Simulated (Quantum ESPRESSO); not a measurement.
# Magnetism of CoO against volume

CoO in the cubic space group Fm3̄m, a = 4.261 Å. Three magnetic states were followed over a range of volumes, computed with PBE+U in Quantum ESPRESSO (a plane-wave cutoff of 544 eV and 10 × 10 × 10 k-points), with U = 3.5 eV on Co d; the cell was scaled and nothing relaxed.

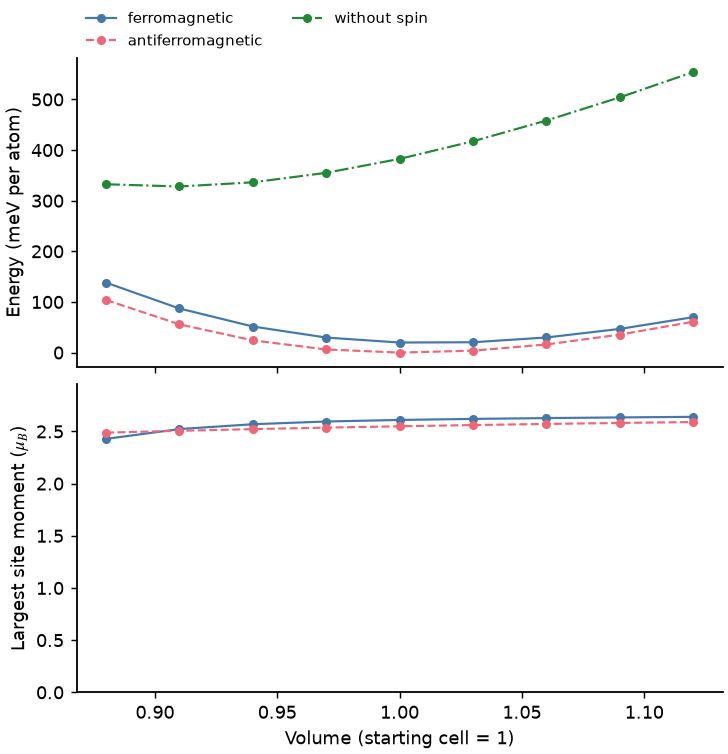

In the antiferromagnetic state all 6 magnetic neighbours at 4.26 Å are antiparallel. Of the states tried, the antiferromagnetic one is lowest at every volume. In the antiferromagnetic state the largest moment grows from 2.49 to 2.59 μB as the cell expands from 0.88 to 1.12. The magnetic state wants more room: its energy is lowest near 1.00, that without spin near 0.91. This is the magnetovolume effect. The measured Néel temperature is about 291 K (arXiv:2004.06613), though the pattern of that order isn't compared here.

Wall times in the study that this comes from, which may hold more runs than are used here (Quantum ESPRESSO's pw.x, SCF, CoO, cutoff 544.2 eV), all on 4 MPI ranks of Intel Xeon Platinum 8559C (Emerald Rapids), shared host:

| level | atoms | k-mesh | runs | wall time |
| --- | --- | --- | --- | --- |
| PBE+U, spin-polarised | 2 | 10×10×10 | 9 | 6.3 to 7.2 s each |
| PBE+U, spin-polarised | 4 | 10×10×5 | 9 | 28 to 33 s each |
| PBE+U | 2 | 10×10×10 | 9 | 3.4 to 4 s each |

[This study's Quantum ESPRESSO runs used version 7.5.]
